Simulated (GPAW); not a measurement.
The O K edge of atom 5 in Ag2O (Pn-3m), with 4 Ag at 2.04 Å (tetrahedral, site symmetry -43m), was computed in 2 ways: excited-electron core hole (neutral cell) and no core hole. Program and functional: GPAW, RPBE, Gaussian full width 0.9 eV up to 4 eV, rising linearly to 3.5 eV at 25 eV; cells of 6 and 12 atoms (the run without a hole in the smaller).

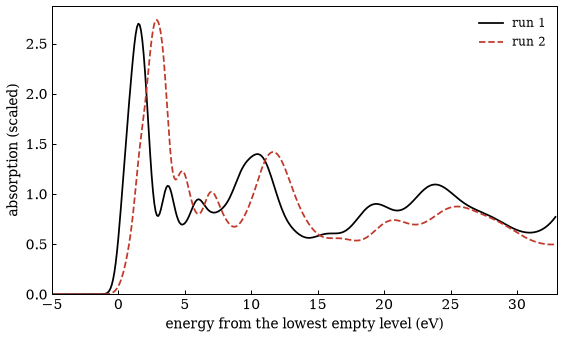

Each run is counted from its own lowest empty level or Fermi level and scaled to a mean of 1 over its first 20 eV.

The database entry behind the starting cell is an old determination (1922), so it need not match the best structure at ambient conditions.

Which run is which?

Run 1: excited-electron core hole (neutral cell) (area from −2 to 6 eV 8.0, main maxima 1.5 eV (2.70), 3.7 eV (1.08), 10.5 eV (1.40) and 23.8 eV (1.09)). Run 2: no core hole (area from −2 to 6 eV 8.4, main maxima 2.9 eV (2.74), 4.8 eV (1.23), 7.0 eV (1.02) and 11.6 eV (1.42)). With each curve scaled to its own mean, the area from −2 to 6 eV with the hole is 8.0 against 8.4, and the centre of weight from −1 to 20 eV moves by -0.0 eV (first and strongest maxima below 20 eV: 2.9 eV (2.74), 4.8 eV (1.23) and 11.6 eV (1.42) without the hole, 1.5 eV (2.70), 3.7 eV (1.08) and 10.5 eV (1.40) with it); the shape changes all the same, by 53 % r.m.s.

Run times and hardware (GPAW, RPBE, Ag2O, cutoff 500 eV), all on 4 MPI ranks of Intel Xeon Platinum 8559C (Emerald Rapids), shared host:

| run | atoms | k-mesh | spectrum's k-mesh | empty bands | core hole | wall time |
| --- | --- | --- | --- | --- | --- | --- |
| SCF | 6 | 5×5×5 | – | – | – | 11 s |
| core-level spectrum | 6 | 7×7×7 | 7×7×7 | 66 | – | 35 s |
| core-level spectrum | 12 | 5×5×5 | 7×7×7 | 128 | XCH | 3.4 min |

[Hosts, paths, dates, database ids (printed as entryN), source tags and the programs' standing remarks are cut or masked in the printed files.]

[Lists of maxima count a maximum above −3 eV only where it reaches 4 % of the highest in the window and stands out from its surroundings by 2 % of it (1.5 % where it reaches 55 %); shoulders and weaker maxima are passed over, and of the rest the first, up to two pre-edge ones and the few strongest are named.]
